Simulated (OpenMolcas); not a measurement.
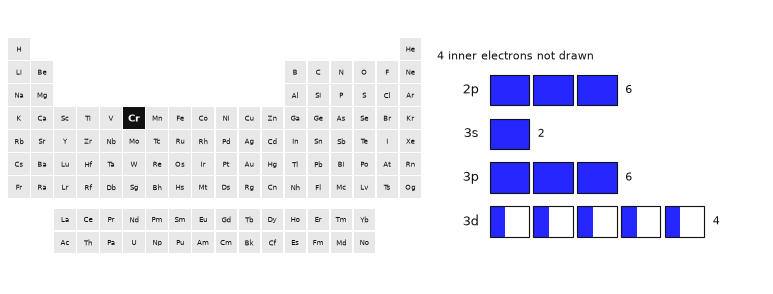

Left, the place of chromium in the periodic table; right, the outer shells of the leading configuration of the lowest level: a box for each of the 2l + 1 orbitals, shaded by the share of the shell that is filled, with the electron count at the right.

Cr²⁺: multiconfigurational calculation (part 1 of 2)

Cr²⁺, among 4 point charges of −1 e at 1.83 Å, tetrahedron (Td), whose field is part of the energies. Computed at this level: state-averaged CASSCF, active space 4 electrons in the shell 3d, basis ANO-RCC-VDZP, DKH2 scalar Hamiltonian, spin-orbit coupling by RASSI with atomic mean-field integrals (OpenMolcas).

## Input
```
&GATEWAY
Coord
1

Cr 0.0 0.0 0.0
Basis=ANO-RCC-VDZP
Group=NoSym
NoMove
AngMom=0.0 0.0 0.0
AMFI
XField
4 Angstrom 0
1.056551 1.056551 1.056551 -1.000000
1.056551 -1.056551 -1.056551 -1.000000
-1.056551 1.056551 -1.056551 -1.000000
-1.056551 -1.056551 1.056551 -1.000000
&SEWARD
&RASSCF
FileOrb=start.orb
Symmetry=1
Spin=5
nActEl=4 0 0
Inactive=9
Ras2=5
CIRoot=5 5 1
SDav=5
CIMx=300
Iter=120 100
PrWF=0.3
OrbListing=Nothing
MaxOrb=0
>>> COPY $Project.JobIph JOB001
&RASSCF
FileOrb=start.orb
Symmetry=1
Spin=3
nActEl=4 0 0
Inactive=9
Ras2=5
CIRoot=45 45 1
SDav=45
CIMx=300
Iter=120 100
PrWF=0.3
OrbListing=Nothing
MaxOrb=0
>>> COPY $Project.JobIph JOB002
&RASSCF
FileOrb=start.orb
Symmetry=1
Spin=1
nActEl=4 0 0
Inactive=9
Ras2=5
CIRoot=50 50 1
SDav=50
CIMx=300
Iter=120 100
PrWF=0.3
OrbListing=Nothing
MaxOrb=0
>>> COPY $Project.JobIph JOB003
&RASSI
NrOfJobIphs=3 5 45 50
1 2 3 4 5
1 2 3 4 5 6 7 8 9 10 11 12 13 14 15 16 17 18 19 20 21 22 23 24 25 26 27
28 29 30 31 32 33 34 35 36 37 38 39 40 41 42 43 44 45
1 2 3 4 5 6 7 8 9 10 11 12 13 14 15 16 17 18 19 20 21 22 23 24 25 26 27
28 29 30 31 32 33 34 35 36 37 38 39 40 41 42 43 44 45 46 47 48 49 50
IphNames
JOB001
JOB002
JOB003
EJob
SpinOrbit
DIPRint=1.0
SOCoupling=1000.0
Subsets=2
Property=9
'ANGMOM' 1 'ANGMOM' 2 'ANGMOM' 3 'MLTPL  1' 1 'MLTPL  1' 2 'MLTPL  1' 3
'AMFI' 1 'AMFI' 2 'AMFI' 3
SOProperty=3
'ANGMOM' 1 'ANGMOM' 2 'ANGMOM' 3
```

The file start.orb holds starting orbitals from an earlier step. A driver script formed the levels outside the program, from RASSI's spin-orbit matrix and the active-space energies, averaged over the components of each term or state.

Run as:
```bash
OMP_NUM_THREADS=1 MOLCAS_MEM=1689 MOLCAS_PROJECT=a pymolcas a.inp > a.log  # once for each step of the input, in one work folder
```

## Output (extracts)
```
--- SEWARD ---
Basis set label: CR.ANO-RCC...5S4P2D1F.

      Electronic valence basis set:
      ------------------
      Associated Effective Charge  24.000000 au
      Associated Actual Charge     24.000000 au
      Nuclear Model: Point charge

      Shell  nPrim  nBasis  Cartesian Spherical Contaminant
         s      21       5        X
         p      15       4        X
         d      10       2                 X
         f       6       1                 X
                  Relativistic Douglas-Kroll-Hess integrals:
                    - DKH order of Hamiltonian: 2
                    - DKH order of Properties : 0
                  Atomic mean-field integrals
--- RASSCF ---
Wave function specifications:
      -----------------------------

      Number of closed shell electrons          18
      Number of electrons in active shells       4
      Max number of holes in RAS1 space          0
      Max nr of electrons in RAS3 space          0
      Number of inactive orbitals                9
      Number of active orbitals                  5
      Number of secondary orbitals              20
      Spin quantum number                      2.0
      State symmetry                             1
Orbital specifications:
      -----------------------

      Symmetry species                           1
                                                 a
      Frozen orbitals                            0
      Inactive orbitals                          9
      Active orbitals                            5
      RAS1 orbitals                              0
      RAS2 orbitals                              5
      RAS3 orbitals                              0
      Secondary orbitals                        20
      Deleted orbitals                           0
      Number of basis functions                 34
      Number of CSFs                             5
      Number of root(s) required                 5
      Iter CI   SX   CI       RASSCF       Energy    max ROT     max BLB   max BLB  Level Ln srch  Step   QN
          iter iter root      energy       change     param      element    value   shift minimum  type update
 Nr of preliminary CI iterations:   1
      Total energies have been shifted. Add                -1000.00 au
        1   1    7    0   -51.11195841    0.00E+00  -1.09E-01*   7  20 1 -1.67E-01*  0.31   0.00    SX    NO
        2   1    7    0   -51.17136062   -5.94E-02* -3.23E-02    9  22 1  1.41E-01*  0.49   0.00    SX    NO
        3   1    7    0   -51.18169194   -1.03E-02* -1.63E-02    7  20 1 -3.99E-02*  0.41   0.00    SX    NO
        4   1    7    0   -51.18323387   -1.54E-03* -5.85E-03    9  22 1  2.11E-02*  0.44   0.00    SX    NO
        5   1    7    0   -51.18352628   -2.92E-04* -2.00E-03    7  20 1 -8.30E-03*  0.43   0.73    QN   YES
        6   1    6    0   -51.18358798   -6.17E-05* -1.11E-03   10  19 1  5.58E-04*  0.43   1.10    QN   YES
        7   1    5    0   -51.18359109   -3.10E-06* -4.81E-04   11  17 1  1.99E-04*  0.43   1.43    LS   YES
        8   1    6    0   -51.18359140   -3.12E-07*  1.27E-04    7  20 1  2.89E-04*  0.43   1.00    QN   YES
        9   1    4    0   -51.18359153   -1.32E-07* -3.47E-05   10  23 1 -4.00E-05   0.43   1.17    QN   YES
       10   1    4    0   -51.18359154   -4.99E-09  -6.72E-06    8  21 1 -1.03E-05   0.43   1.13    QN   YES
      Convergence after 10 iterations
       11   1    4    0   -51.18359154   -2.63E-10  -6.72E-06    8  21 1 -2.90E-06   0.43   1.13    QN   YES
      Natural orbitals and occupation numbers for root  1
      sym 1:  -0.000000   1.000000   1.000000   1.000000   1.000000
      Natural orbitals and occupation numbers for root  2
      sym 1:   1.000000   0.000000   1.000000   1.000000   1.000000
      Natural orbitals and occupation numbers for root  3
      sym 1:   1.000000   1.000000   1.000000   0.000000   1.000000
::    RASSCF root number  1 Total energy:  -1051.18717212
::    RASSCF root number  2 Total energy:  -1051.18717212
::    RASSCF root number  3 Total energy:  -1051.18717212
::    RASSCF root number  4 Total energy:  -1051.17822065
::    RASSCF root number  5 Total energy:  -1051.17822065
--- RASSCF ---
Wave function specifications:
      -----------------------------

      Number of closed shell electrons          18
      Number of electrons in active shells       4
      Max number of holes in RAS1 space          0
      Max nr of electrons in RAS3 space          0
      Number of inactive orbitals                9
      Number of active orbitals                  5
      Number of secondary orbitals              20
      Spin quantum number                      1.0
      State symmetry                             1
Orbital specifications:
      -----------------------

      Symmetry species                           1
                                                 a
      Frozen orbitals                            0
      Inactive orbitals                          9
      Active orbitals                            5
      RAS1 orbitals                              0
      RAS2 orbitals                              5
      RAS3 orbitals                              0
      Secondary orbitals                        20
      Deleted orbitals                           0
      Number of basis functions                 34
      Number of CSFs                            45
      Number of root(s) required                45
      Iter CI   SX   CI       RASSCF       Energy    max ROT     max BLB   max BLB  Level Ln srch  Step   QN
          iter iter root      energy       change     param      element    value   shift minimum  type update
 Nr of preliminary CI iterations:   1
      Total energies have been shifted. Add                -1000.00 au
        1   1    6    0   -51.04885366    0.00E+00  -1.28E-02   13  26 1 -1.52E-02*  0.43   0.00    SX    NO
        2   1    7    0   -51.05011891   -1.27E-03* -1.95E-03    9  21 1 -1.95E-02*  0.40   0.00    SX    NO
        3   1    6    0   -51.05029090   -1.72E-04*  2.02E-03    9  21 1  3.01E-03*  0.41   0.00    SX    NO
        4   1    5    0   -51.05031912   -2.82E-05*  4.78E-04    9  21 1 -3.15E-03*  0.41   0.00    SX    NO
        5   1    6    0   -51.05032428   -5.15E-06*  2.53E-04    9  21 1  8.65E-04*  0.41   0.75    QN   YES
        6   1    5    0   -51.05032546   -1.19E-06*  1.71E-04   13  18 1  7.07E-05   0.41   1.16    QN   YES
        7   1    5    0   -51.05032555   -8.49E-08*  6.80E-05    9  21 1 -3.36E-05   0.41   1.28    QN   YES
        8   1    4    0   -51.05032556   -8.21E-09   8.54E-06   14  27 1  5.96E-06   0.41   1.12    QN   YES
      Convergence after  8 iterations
        9   1    4    0   -51.05032556   -3.30E-10   8.54E-06    6  16 1  2.72E-06   0.41   1.12    QN   YES
      Natural orbitals and occupation numbers for root  1
      sym 1:   0.253126   0.751580   1.599498   0.333178   1.062619
      Natural orbitals and occupation numbers for root  2
      sym 1:   0.253520   0.358602   1.098370   0.724045   1.565462
      Natural orbitals and occupation numbers for root  3
      sym 1:   0.778410   0.255509   1.635981   0.305430   1.024670
::    RASSCF root number  1 Total energy:  -1051.10409720
::    RASSCF root number  2 Total energy:  -1051.10409720
::    RASSCF root number  3 Total energy:  -1051.10409720
::    RASSCF root number  4 Total energy:  -1051.10044665
::    RASSCF root number  5 Total energy:  -1051.10044665
::    RASSCF root number  6 Total energy:  -1051.10044665
::    RASSCF root number  7 Total energy:  -1051.09608786
::    RASSCF root number  8 Total energy:  -1051.09608786
::    RASSCF root number  9 Total energy:  -1051.09608786
::    RASSCF root number 10 Total energy:  -1051.09330407
::    RASSCF root number 11 Total energy:  -1051.09330407
::    RASSCF root number 12 Total energy:  -1051.08728835
::    RASSCF root number 13 Total energy:  -1051.08728835
::    RASSCF root number 14 Total energy:  -1051.08728835
::    RASSCF root number 15 Total energy:  -1051.08435199
::    RASSCF root number 16 Total energy:  -1051.08435199
::    RASSCF root number 17 Total energy:  -1051.08435199
::    RASSCF root number 18 Total energy:  -1051.08080579
::    RASSCF root number 19 Total energy:  -1051.08080579
::    RASSCF root number 20 Total energy:  -1051.08080579
::    RASSCF root number 21 Total energy:  -1051.07913431
::    RASSCF root number 22 Total energy:  -1051.07696009
::    RASSCF root number 23 Total energy:  -1051.07696009
::    RASSCF root number 24 Total energy:  -1051.07696009
::    RASSCF root number 25 Total energy:  -1051.07316076
::    RASSCF root number 26 Total energy:  -1051.07316076
::    RASSCF root number 27 Total energy:  -1051.06786983
::    RASSCF root number 28 Total energy:  -1051.06786983
::    RASSCF root number 29 Total energy:  -1051.06786983
::    RASSCF root number 30 Total energy:  -1051.06735406
--- RASSCF ---
Wave function specifications:
      -----------------------------

      Number of closed shell electrons          18
      Number of electrons in active shells       4
      Max number of holes in RAS1 space          0
      Max nr of electrons in RAS3 space          0
      Number of inactive orbitals                9
      Number of active orbitals                  5
      Number of secondary orbitals              20
      Spin quantum number                      0.0
      State symmetry                             1
Orbital specifications:
      -----------------------

      Symmetry species                           1
                                                 a
      Frozen orbitals                            0
      Inactive orbitals                          9
      Active orbitals                            5
      RAS1 orbitals                              0
      RAS2 orbitals                              5
      RAS3 orbitals                              0
      Secondary orbitals                        20
      Deleted orbitals                           0
      Number of basis functions                 34
      Number of CSFs                            50
      Number of root(s) required                50
      Iter CI   SX   CI       RASSCF       Energy    max ROT     max BLB   max BLB  Level Ln srch  Step   QN
          iter iter root      energy       change     param      element    value   shift minimum  type update
 Nr of preliminary CI iterations:   1
      Total energies have been shifted. Add                -1000.00 au
        1   1    6    0   -50.98441906    0.00E+00   6.33E-03   10  26 1  7.49E-03*  0.41   0.00    SX    NO
        2   1    6    0   -50.98472254   -3.03E-04* -9.63E-04    9  21 1 -9.58E-03*  0.40   0.00    SX    NO
        3   1    6    0   -50.98476538   -4.28E-05* -1.05E-03    9  21 1  1.70E-03*  0.40   0.00    SX    NO
        4   1    5    0   -50.98477288   -7.50E-06* -3.05E-04    9  21 1 -1.63E-03*  0.40   0.00    SX    NO
        5   1    6    0   -50.98477436   -1.48E-06* -1.43E-04    9  21 1  4.99E-04*  0.40   0.73    QN   YES
        6   1    5    0   -50.98477473   -3.71E-07* -1.01E-04   10  18 1 -4.21E-05   0.40   1.14    QN   YES
        7   1    5    0   -50.98477475   -2.73E-08* -4.70E-05    9  21 1 -2.01E-05   0.40   1.35    QN   YES
        8   1    4    0   -50.98477476   -3.40E-09  -4.34E-06   12  25 1  3.53E-06   0.40   1.09    QN   YES
      Convergence after  8 iterations
        9   1    4    0   -50.98477476   -9.78E-11  -4.34E-06    6  16 1  1.41E-06   0.40   1.09    QN   YES
      Natural orbitals and occupation numbers for root  1
      sym 1:   0.119464   0.119464   1.820805   0.119464   1.820805
      Natural orbitals and occupation numbers for root  2
      sym 1:   0.080941   0.953557   1.042462   0.127619   1.795422
      Natural orbitals and occupation numbers for root  3
      sym 1:   0.889974   0.081089   1.736997   0.191045   1.100895
::    RASSCF root number  1 Total energy:  -1051.06901302
::    RASSCF root number  2 Total energy:  -1051.06313614
::    RASSCF root number  3 Total energy:  -1051.06313614
::    RASSCF root number  4 Total energy:  -1051.06313614
::    RASSCF root number  5 Total energy:  -1051.05744694
::    RASSCF root number  6 Total energy:  -1051.05744694
::    RASSCF root number  7 Total energy:  -1051.05744694
::    RASSCF root number  8 Total energy:  -1051.05231470
::    RASSCF root number  9 Total energy:  -1051.05231470
::    RASSCF root number 10 Total energy:  -1051.04943328
::    RASSCF root number 11 Total energy:  -1051.04936535
::    RASSCF root number 12 Total energy:  -1051.04903378
::    RASSCF root number 13 Total energy:  -1051.04903378
::    RASSCF root number 14 Total energy:  -1051.04903378
::    RASSCF root number 15 Total energy:  -1051.04638239
::    RASSCF root number 16 Total energy:  -1051.04638239
::    RASSCF root number 17 Total energy:  -1051.04638239
::    RASSCF root number 18 Total energy:  -1051.04261283
::    RASSCF root number 19 Total energy:  -1051.04261283
::    RASSCF root number 20 Total energy:  -1051.03743791
::    RASSCF root number 21 Total energy:  -1051.03743791
::    RASSCF root number 22 Total energy:  -1051.03743791
::    RASSCF root number 23 Total energy:  -1051.02084625
::    RASSCF root number 24 Total energy:  -1051.01652984
::    RASSCF root number 25 Total energy:  -1051.01652984
::    RASSCF root number 26 Total energy:  -1051.01652984
::    RASSCF root number 27 Total energy:  -1051.00683161
::    RASSCF root number 28 Total energy:  -1051.00683161
::    RASSCF root number 29 Total energy:  -1050.98780729
::    RASSCF root number 30 Total energy:  -1050.98532248
```

(Continued in part 2.) Outcome of the run: converged.

The OpenMolcas run behind this took 42 s of wall time on one thread of Intel Xeon Platinum 8259CL (Skylake/Cascade Lake). The host was shared with other jobs, which can slow a run.
